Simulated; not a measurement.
## Geometry relaxation of YTa35N18 (part 1 of 4)

The run: geometry relaxation of YTa35N18 (defect cell, 54 atoms in the cell). Method and program: DFT PBE, scalar-relativistic, plane waves, PAW, spin-polarised.

The structure derives from a Materials Project entry.

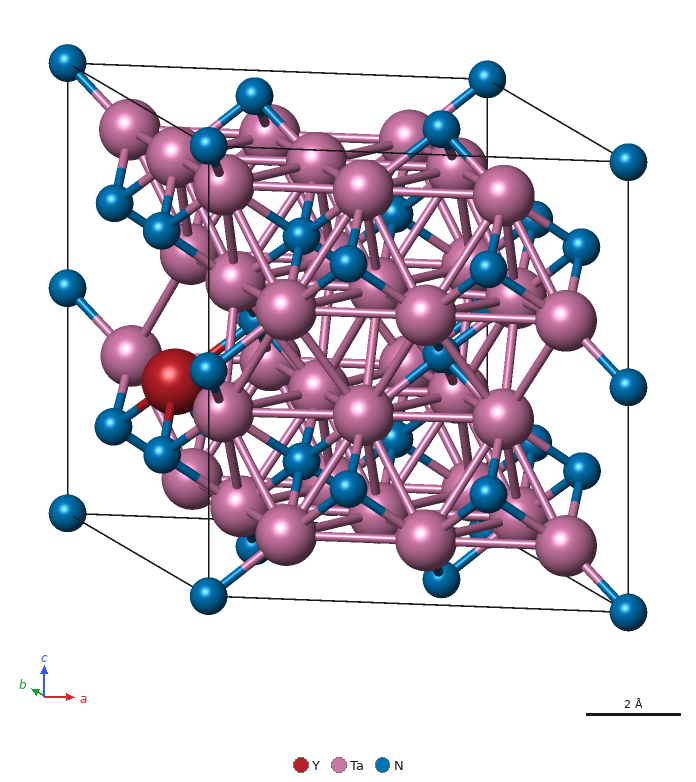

*The input geometry (ball-and-stick view of the cell of the calculation, seen slightly off an axis). An atom can appear more than once, as a periodic image.*

### Summary

- outcome: converged
- electrons treated: 556
- free energy: −358438.0043 eV
- Fermi energy: 19.700 eV
- net moment of the cell: 0.00 μB
- integrated absolute moment: 0.00 μB
- final volume: 719.99 Å³
- largest force (length of the vector) at the end: 0.022 eV/Å
- hardware: 8 threads of Intel Xeon @ 2.50GHz (Skylake/Cascade Lake), 32 GiB of memory available, shared host
- wall time: 4.1 min (CPU time 30 min)
- peak memory: 8.2 GiB

### Remarks

Warnings of the run: some starting moments were not kept. Spin–orbit coupling is left out, which matters for Ta. The k-point mesh is coarse for a cell of this size, so the results may not be converged.

### Input
```yaml
crystal:
  lattice:
    - [7.944858, 4.586966, 0.0]
    - [-7.944858, 4.586966, 0.0]
    - [0.0, 0.0, 9.878365]
  atoms:
    - { symbol: "Y", position: [0.1087538462, 0.5614842884, 0.3767661415], spin: 0.5 }
    - { symbol: Ta, position: [0.110908, 0.555454, 0.876809] }
    - { symbol: Ta, position: [0.444241, 0.222121, 0.376809] }
    - { symbol: Ta, position: [0.444241, 0.222121, 0.876809] }
    - { symbol: Ta, position: [0.777574, 0.888787, 0.376809] }
    - { symbol: Ta, position: [0.777574, 0.888787, 0.876809] }
    - { symbol: Ta, position: [0.1098892812, 0.2215411503, 0.372894027] }
    - { symbol: Ta, position: [0.111213, 0.222426, 0.876809] }
    - { symbol: Ta, position: [0.4476819914, 0.8935982921, 0.3754596345] }
    - { symbol: Ta, position: [0.444546, 0.889092, 0.876809] }
    - { symbol: Ta, position: [0.7825460051, 0.5597859489, 0.3767229079] }
    - { symbol: Ta, position: [0.777879, 0.555759, 0.876809] }
    - { symbol: Ta, position: [0.1146156721, 0.8885649612, 0.3742260871] }
    - { symbol: Ta, position: [0.111213, 0.888787, 0.876809] }
    - { symbol: Ta, position: [0.4505646905, 0.559605988, 0.3710243793] }
    - { symbol: Ta, position: [0.444546, 0.555454, 0.876809] }
    - { symbol: Ta, position: [0.7777891487, 0.2267313041, 0.3795410767] }
    - { symbol: Ta, position: [0.777879, 0.222121, 0.876809] }
    - { symbol: Ta, position: [0.222426, 0.111213, 0.123191] }
    - { symbol: Ta, position: [0.222426, 0.111213, 0.623191] }
    - { symbol: Ta, position: [0.555759, 0.777879, 0.123191] }
    - { symbol: Ta, position: [0.555759, 0.777879, 0.623191] }
    - { symbol: Ta, position: [0.8899400171, 0.4429276221, 0.1263254756] }
    - { symbol: Ta, position: [0.8811069721, 0.4419355136, 0.6125078149] }
    - { symbol: Ta, position: [0.2272988009, 0.4463679492, 0.1255629469] }
    - { symbol: Ta, position: [0.2147530234, 0.4438467803, 0.6245512061] }
    - { symbol: Ta, position: [0.555454, 0.110908, 0.123191] }
    - { symbol: Ta, position: [0.555454, 0.110908, 0.623191] }
    - { symbol: Ta, position: [0.888787, 0.777574, 0.123191] }
    - { symbol: Ta, position: [0.888787, 0.777574, 0.623191] }
    - { symbol: Ta, position: [0.2244471178, 0.7823517873, 0.1245039548] }
    - { symbol: Ta, position: [0.2190333084, 0.7791060495, 0.6243423685] }
    - { symbol: Ta, position: [0.555454, 0.444546, 0.123191] }
    - { symbol: Ta, position: [0.555454, 0.444546, 0.623191] }
    - { symbol: Ta, position: [0.888787, 0.111213, 0.123191] }
    - { symbol: Ta, position: [0.888787, 0.111213, 0.623191] }
    - { symbol: "N", position: [0.0008491372, 0.3315781072, 0.2529649061], spin: 0.5 }
    - { symbol: "N", position: [0.0, 0.333333, 0.75] }
    - { symbol: "N", position: [0.333333, 0.0, 0.25] }
    - { symbol: "N", position: [0.333333, 0.0, 0.75] }
    - { symbol: "N", position: [0.666667, 0.666667, 0.25] }
    - { symbol: "N", position: [0.666667, 0.666667, 0.75] }
    - { symbol: "N", position: [-0.0023328983, 0.6675446701, 0.2533026213], spin: 0.5 }
    - { symbol: "N", position: [0.0, 0.666667, 0.75] }
    - { symbol: "N", position: [0.333333, 0.333333, 0.25] }
    - { symbol: "N", position: [0.333333, 0.333333, 0.75] }
    - { symbol: "N", position: [0.666667, 0.0, 0.25] }
    - { symbol: "N", position: [0.666667, 0.0, 0.75] }
    - { symbol: "N", position: [0.0, 0.0, 0.0] }
    - { symbol: "N", position: [0.0, 0.0, 0.5] }
    - { symbol: "N", position: [0.333333, 0.666667, 0.0] }
    - { symbol: "N", position: [0.3424885605, 0.6735270906, 0.5019210263], spin: 0.5 }
    - { symbol: "N", position: [0.666667, 0.333333, 0.0] }
    - { symbol: "N", position: [0.666667, 0.333333, 0.5] }
magnetization:
  spin_polarized: true
basis:
  ecutwfc: 420
  fft_grid_basis: typed
kpoints:
  mp_grid: { grid: [3, 3, 1] }
hamiltonian:
  xc: pbe
  pseudopotentials: { kind: paw }
scf:
  occupations: { method: gaussian, width: 0.05 }
output:
  forces: true
  stress: false
  eigenvalues: false
  bader: false
  write_density: false
  volumetric_format: npy
  populations: true
relax:
  adjacent_minimum: "off"
  max_steps: 30
  f_tol: 0.05
```

Launched with:
```bash
dft run input.yaml --threads 8 --pin off --max-ram 16384MiB --backend cpu --events-out ev --progress --plain --runs-dir out
```

### Log
```
settings of this run that can trade accuracy for cost: output.eigenvalues: false. Do not mix this run's numbers with those of runs without the same settings; the input reference describes each key
Engine: dft, x86_64-unknown-linux-gnu
Pseudopotentials: kind: paw
Pseudopotential: Y, paw, valence charge 11, recommended cutoff 420 eV (normal), Y.paw
Pseudopotential: Ta, paw, valence charge 13, recommended cutoff 420 eV (normal), Ta.paw
Pseudopotential: N, paw, valence charge 5, recommended cutoff 420 eV (normal), N.paw
Functional definition: PBE
  parameter kappa = 0.804
  parameter beta = 0.06672455060314922
  exchange = pbe_x(kappa = kappa, mu = beta*pi^2/3)
  correlation = pbe_c(beta = beta)
Crystal: 54 atoms, lattice volume = 719.990 Å³
Basis set: ecut = 420 eV, 14121 PW (Γ), exchange–correlation on 128×128×144 points (8 copies of the dense FFT grid, shifted against one another)
Bands: 335, of which v1, the nominal top of the filled ones, is band 278 counted from 1 (277 counted from 0)
Symmetry: 1 space group operations
Space group: P1 (ITA 1), of the structure as read, at distance tolerance 9.0e-5 Å
Magnetic group: BNS 1.1 (UNI 1), of the structure as read, at distance tolerance 9.0e-5 Å
k-points: 5 of 9 (time reversal used)
Non-local potential: Y, projectors of the file, l = 0: 3, l = 1: 2, l = 2: 2, l = 3: 1
Non-local potential: Ta, projectors of the file, l = 0: 3, l = 1: 2, l = 2: 2, l = 3: 1
Non-local potential: N, projectors of the file, l = 0: 2, l = 1: 2, l = 2: 1
PAW form: soft (Blöchl's): semilocal exchange-correlation on the pseudo side does not see the compensation charge
PAW one-centre angular grid: Y, 590 points (default); XC on 64 Gauss nodes
PAW one-centre angular grid: Ta, 590 points (default); XC on 64 Gauss nodes
PAW one-centre angular grid: N, 110 points (default); XC on 64 Gauss nodes
Initial density: superposition of atomic densities (chi_scale 0.1, normalization cell, long waves kept (reshape's long-wave potential 0.06 eV rms))
Starting moments: Σ|m| = 2 μB on 4 of 54 sites
Initial wavefunctions: pseudopotential atomic-orbital guess
Functional: x = pbe(κ = 0.804, μ = 0.2195149727645171), c = pbe(β = 0.06672455060314922)
SCF iter   1: F=—  HF=-358430.571593 eV  |F-HF|=—  |Δ(HF+E_count)|=         —  Δρ=2.61e-2 (↑2.61e-2 ↓2.43e-2)  dr2=3.50e1  dr2_m=2.72e-1  M=0.258 μB ∫|m|=0.525 μB  β_m=0.30  ethr=3.10e-3  ⟨swp⟩=5.5  Hψ=12443  notcnv=0  defer=164
Mixer restart at iter 1: flushing history
preconditioner: auto → Kerker (q_TF=auto, 2.613 Å⁻¹)  [metal: Δε(μ)=0.009 eV  Ē_g=7.895 eV  σ=0.050 eV  W_gap=0.10  n_scr=212 (ndim 8)  ℏωp=22.7 eV  f_vac=0.000  D(μ)=27.89/eV (n_scr^D=212)]
spin=Collinear: Kerker preconditioning applied to the charge; magnetization (m = ρ↑ − ρ↓) channel mixes plain (no charge-response kernel on spin).
SCF iter   2: F=—  HF=-358432.108766 eV  |F-HF|=—  |Δ(HF+E_count)|=    1.54e0  Δρ=1.90e-2 (↑1.90e-2 ↓1.90e-2)  dr2=2.11e1  dr2_m=1.62e-1  M=0.193 μB ∫|m|=0.409 μB  β_m=0.65  ethr=3.10e-3  ⟨swp⟩=1.0  Hψ=3860  notcnv=0  defer=255
SCF iter   3: F=—  HF=-358437.053721 eV  |F-HF|=—  |Δ(HF+E_count)|=    4.94e0  Δρ=4.21e-3 (↑4.21e-3 ↓4.15e-3)  dr2=1.52e0  dr2_m=1.74e-3  M=0.015 μB ∫|m|=0.116 μB  β_m=0.71  ethr=3.10e-3  ⟨swp⟩=3.0  Hψ=4566  notcnv=0  defer=448
SCF iter   4: F=—  HF=-358436.736511 eV  |F-HF|=—  |Δ(HF+E_count)|=   3.17e-1  Δρ=1.77e-3 (↑1.77e-3 ↓1.69e-3)  dr2=1.17e-1  dr2_m=1.24e-4  M=-0.005 μB ∫|m|=0.025 μB  β_m=0.85  ethr=2.73e-4  ⟨swp⟩=3.3  Hψ=4655  notcnv=0  defer=444
SCF iter   5: F=—  HF=-358436.863152 eV  |F-HF|=—  |Δ(HF+E_count)|=         —  Δρ=7.12e-4 (↑7.12e-4 ↓7.08e-4)  dr2=2.14e-2  dr2_m=5.88e-6  M=-0.001 μB ∫|m|=0.007 μB  β_m=0.85  ethr=2.10e-5  ⟨swp⟩=2.0  Hψ=4720  notcnv=0  defer=444
SCF iter   6: F=—  HF=-358436.860085 eV  |F-HF|=—  |Δ(HF+E_count)|=   3.07e-3  Δρ=2.40e-4 (↑2.35e-4 ↓2.40e-4)  dr2=1.99e-3  dr2_m=1.78e-6  M=-0.000 μB ∫|m|=0.004 μB  β_m=0.83  ethr=3.86e-6  ⟨swp⟩=2.0  Hψ=4692  notcnv=0  defer=444
SCF iter   7: F=—  HF=-358436.859879 eV  |F-HF|=—  |Δ(HF+E_count)|=   2.06e-4  Δρ=9.06e-5 (↑9.06e-5 ↓8.93e-5)  dr2=4.51e-4  dr2_m=2.94e-7  M=0.000 μB ∫|m|=0.002 μB  β_m=0.88  ethr=3.57e-7  ⟨swp⟩=2.0  Hψ=4694  notcnv=0  defer=444
SCF iter   8: F=—  HF=-358436.859834 eV  |F-HF|=—  |Δ(HF+E_count)|=   4.49e-5  Δρ=4.06e-5 (↑4.06e-5 ↓3.99e-5)  dr2=8.18e-5  dr2_m=2.74e-8  M=0.000 μB ∫|m|=0.001 μB  β_m=0.81  ethr=8.11e-8  ⟨swp⟩=2.0  Hψ=4579  notcnv=0  defer=444
SCF iter   9: F=-358436.859815 eV  HF=-358436.859819 eV  |F-HF|=4.55e-6  |Δ(HF+E_count)|=   1.50e-5  Δρ=8.39e-6 (↑8.39e-6 ↓8.10e-6)  dr2=5.55e-6  dr2_m=3.76e-9  M=0.000 μB ∫|m|=0.000 μB  ethr=1.12e-8  ⟨swp⟩=1.8  Hψ=8082  notcnv=0
WARN: the starting moments were not kept: the SCF closed with an absolute magnetisation of 2.3e-4 μB, where they sum to 2 μB in size (4 sites). That is at most 0.1 of that sum. Measured as dr2_m measures the in/out step, that magnetisation stands 9.3e-10 eV from none, at or under the dr2_threshold of 6.3e-5 eV: it is no larger than a step whose dr2_m would equal this threshold. The system may hold no moment; this SCF shows only that its start led to no more than that. To try another start: raise the starting moments (crystal.atoms[].spin, magnetization.per_species, magnetization.initial_magnetization, or on a non-collinear deck that types none of these the spinor_matrix: blocks that start its atoms; where the total moment is fixed, keep their sum and leave initial_magnetization as it is; typed ones take the place of any that the run laid by itself, positive ones on a crystal's lanthanoids without a Hubbard term where scf.initial_density.shell_occupations: [] is typed) or, if the notice of its spin-set hold's release reads "site moments contracting" or "site moments show no strong build", lengthen the hold (scf.mixing.spin_hold: { on: { confirm: 4 } }). Each may lead to a state that holds a moment. A second SCF, from the converged charge density, with the starting moments and any scf.initial_density.shell_occupations laid on it anew, would have followed, and was not run: the deck does not ask for one (magnetization.retry_lost_moments is false, the default). To let it run, set magnetization.retry_lost_moments: true and run the deck again, where that key's refused combinations let it; where memory then withholds it, that run's warning says so.
SCF 1 converged in 9 iterations: F = -358436.859815 eV  dr2 = 5.55e-6
  greatest PAW one-centre occupation: 0.999 electrons in one spin orbital (limit 2), on the Ta atom at site 21 (counted from 0), in its partial waves of l = 0
relax step   1: F+E_penalty+E_count = -358436.85981480 eV  Δ(F+E_penalty+E_count) = +0.000e0 eV  max|allowed force component| = 3.449e0 eV/Å  Δτ_max = 0.0000 Å  (9 SCF iters, dr2 threshold 6.25e-5 eV, accepted)
Initial density: handed on by an earlier stage of this run
Starting moments: Σ|m| = 2 μB on 4 of 54 sites; this step starts from the density that it was given
Initial wavefunctions: those handed on with the density
iter 1 solved again at ethr=4.66e-4 eV; its pass at ethr=3.10e-3 eV (dr2=2.59e0 eV) is discarded
SCF iter   1: F=—  HF=-358438.043246 eV  |F-HF|=—  |Δ(HF+E_count)|=         —  Δρ=4.95e-3 (↑4.82e-3 ↓4.95e-3)  dr2=2.57e0  dr2_m=4.66e-3  M=0.001 μB ∫|m|=0.036 μB  β_m=0.30  ethr=4.66e-4  ⟨swp⟩=1.2  Hψ=9839  notcnv=0  defer=454
preconditioner: auto → Kerker (q_TF=auto, 2.613 Å⁻¹)  [metal: Δε(μ)=0.042 eV  Ē_g=8.258 eV  σ=0.050 eV  W_gap=0.39  n_scr=212 (ndim 8)  ℏωp=22.9 eV  f_vac=0.000  D(μ)=27.00/eV (n_scr^D=212)]
spin=Collinear: Kerker preconditioning applied to the charge; magnetization (m = ρ↑ − ρ↓) channel mixes plain (no charge-response kernel on spin).
SCF iter   2: F=—  HF=-358437.983296 eV  |F-HF|=—  |Δ(HF+E_count)|=   5.99e-2  Δρ=3.46e-3 (↑3.36e-3 ↓3.46e-3)  dr2=1.35e0  dr2_m=2.59e-3  M=0.000 μB ∫|m|=0.027 μB  β_m=0.63  ethr=4.62e-4  ⟨swp⟩=1.0  Hψ=3350  notcnv=0  defer=454
SCF iter   3: F=—  HF=-358437.862810 eV  |F-HF|=—  |Δ(HF+E_count)|=   1.20e-1  Δρ=8.47e-4 (↑8.33e-4 ↓8.47e-4)  dr2=1.08e-1  dr2_m=4.28e-5  M=0.000 μB ∫|m|=0.010 μB  β_m=0.73  ethr=2.43e-4  ⟨swp⟩=2.6  Hψ=4463  notcnv=0  defer=454
SCF iter   4: F=—  HF=-358437.839120 eV  |F-HF|=—  |Δ(HF+E_count)|=   2.37e-2  Δρ=3.17e-4 (↑3.14e-4 ↓3.17e-4)  dr2=3.97e-3  dr2_m=1.15e-5  M=-0.000 μB ∫|m|=0.003 μB  β_m=0.77  ethr=1.94e-5  ⟨swp⟩=2.0  Hψ=4717  notcnv=0  defer=454
SCF iter   5: F=—  HF=-358437.844935 eV  |F-HF|=—  |Δ(HF+E_count)|=   5.81e-3  Δρ=1.29e-4 (↑1.26e-4 ↓1.29e-4)  dr2=6.95e-4  dr2_m=1.78e-6  M=-0.000 μB ∫|m|=0.001 μB  β_m=0.83  ethr=7.14e-7  ⟨swp⟩=2.0  Hψ=4707  notcnv=0  defer=454
SCF iter   6: F=—  HF=-358437.846069 eV  |F-HF|=—  |Δ(HF+E_count)|=   1.13e-3  Δρ=5.58e-5 (↑5.54e-5 ↓5.58e-5)  dr2=2.59e-4  dr2_m=3.87e-8  M=-0.000 μB ∫|m|=0.000 μB  β_m=0.91  ethr=1.25e-7  ⟨swp⟩=2.0  Hψ=5782  notcnv=0  defer=454
SCF iter   7: F=-358437.846038 eV  HF=-358437.846073 eV  |F-HF|=3.47e-5  |Δ(HF+E_count)|=   3.41e-6  Δρ=2.25e-5 (↑2.25e-5 ↓2.25e-5)  dr2=3.88e-5  dr2_m=2.73e-9  M=-0.000 μB ∫|m|=0.000 μB  ethr=1.80e-8  ⟨swp⟩=2.0  Hψ=9710  notcnv=0
the starting moments were not kept: the SCF closed with an absolute magnetisation of 1.5e-4 μB, where they sum to 2 μB in size (4 sites). That is at most 0.1 of that sum. Measured as dr2_m measures the in/out step, that magnetisation stands 2.3e-10 eV from none, at or under the dr2_threshold of 1.0e-4 eV: it is no larger than a step whose dr2_m would equal this threshold.
SCF 2 converged in 7 iterations: F = -358437.846038 eV  dr2 = 3.88e-5
relax step   2: F+E_penalty+E_count = -358437.84603796 eV  Δ(F+E_penalty+E_count) = -9.862e-1 eV  max|allowed force component| = 7.231e-1 eV/Å  Δτ_max = 0.1979 Å  (7 SCF iters, dr2 threshold 1.00e-4 eV, accepted)
SCF iter   1: F=—  HF=-358438.062387 eV  |F-HF|=—  |Δ(HF+E_count)|=         —  Δρ=2.44e-3 (↑2.40e-3 ↓2.44e-3)  dr2=7.92e-1  dr2_m=1.83e-3  M=-0.000 μB ∫|m|=0.022 μB  β_m=0.30  ethr=1.27e-3  ⟨swp⟩=4.0  Hψ=5478  notcnv=0  defer=452
preconditioner: auto → Resta (q_TF=auto, 2.613 Å⁻¹)  ε∞=8.7  [insulator: Δε(μ)=0.069 eV  Ē_g=8.271 eV  σ=0.050 eV  W_gap=0.55  n_scr=212 (ndim 8)  ℏωp=22.9 eV  f_vac=0.000  D(μ)=20.82/eV (n_scr^D=144)  ε∞_Penn≈8.7]
spin=Collinear: Resta preconditioning applied to the charge; magnetization (m = ρ↑ − ρ↓) channel mixes plain (no charge-response kernel on spin).
SCF iter   2: F=—  HF=-358438.009770 eV  |F-HF|=—  |Δ(HF+E_count)|=   5.26e-2  Δρ=1.45e-3 (↑1.41e-3 ↓1.45e-3)  dr2=1.06e-1  dr2_m=1.03e-3  M=-0.000 μB ∫|m|=0.017 μB  β_m=0.37  ethr=1.42e-4  ⟨swp⟩=1.3  Hψ=3865  notcnv=0  defer=452
SCF iter   3: F=—  HF=-358437.997254 eV  |F-HF|=—  |Δ(HF+E_count)|=   1.25e-2  Δρ=8.49e-4 (↑8.29e-4 ↓8.49e-4)  dr2=2.89e-2  dr2_m=3.73e-4  M=-0.000 μB ∫|m|=0.010 μB  β_m=0.50  ethr=1.90e-5  ⟨swp⟩=1.8  Hψ=3407  notcnv=0  defer=452
SCF iter   4: F=—  HF=-358437.992910 eV  |F-HF|=—  |Δ(HF+E_count)|=   4.34e-3  Δρ=3.00e-4 (↑2.99e-4 ↓3.00e-4)  dr2=4.58e-3  dr2_m=4.19e-5  M=0.000 μB ∫|m|=0.005 μB  β_m=0.54  ethr=5.19e-6  ⟨swp⟩=2.0  Hψ=4412  notcnv=0  defer=452
SCF iter   5: F=—  HF=-358437.992551 eV  |F-HF|=—  |Δ(HF+E_count)|=   3.59e-4  Δρ=7.90e-5 (↑7.90e-5 ↓7.85e-5)  dr2=2.17e-4  dr2_m=5.55e-7  M=0.000 μB ∫|m|=0.001 μB  β_m=0.71  ethr=8.24e-7  ⟨swp⟩=2.0  Hψ=4637  notcnv=0  defer=452
SCF iter   6: F=—  HF=-358437.992556 eV  |F-HF|=—  |Δ(HF+E_count)|=   4.93e-6  Δρ=2.73e-5 (↑2.73e-5 ↓2.70e-5)  dr2=5.07e-5  dr2_m=1.78e-8  M=0.000 μB ∫|m|=0.000 μB  β_m=0.70  ethr=3.90e-8  ⟨swp⟩=2.0  Hψ=4720  notcnv=0  defer=452
SCF iter   7: F=-358437.992546 eV  HF=-358437.992552 eV  |F-HF|=6.01e-6  |Δ(HF+E_count)|=   4.18e-6  Δρ=7.84e-6 (↑7.62e-6 ↓7.84e-6)  dr2=6.77e-6  dr2_m=1.05e-8  M=0.000 μB ∫|m|=0.000 μB  ethr=5.88e-9  ⟨swp⟩=3.2  Hψ=7556  notcnv=0
the starting moments were not kept: the SCF closed with an absolute magnetisation of 1.7e-4 μB, where they sum to 2 μB in size (4 sites). That is at most 0.1 of that sum. Measured as dr2_m measures the in/out step, that magnetisation stands 4.8e-10 eV from none, at or under the dr2_threshold of 3.3e-5 eV: it is no larger than a step whose dr2_m would equal this threshold.
SCF 3 converged in 7 iterations: F = -358437.992546 eV  dr2 = 6.77e-6
relax step   3: F+E_penalty+E_count = -358437.99254591 eV  Δ(F+E_penalty+E_count) = -1.465e-1 eV  max|allowed force component| = 1.272e-1 eV/Å  Δτ_max = 0.0626 Å  (7 SCF iters, dr2 threshold 3.27e-5 eV, accepted)
```
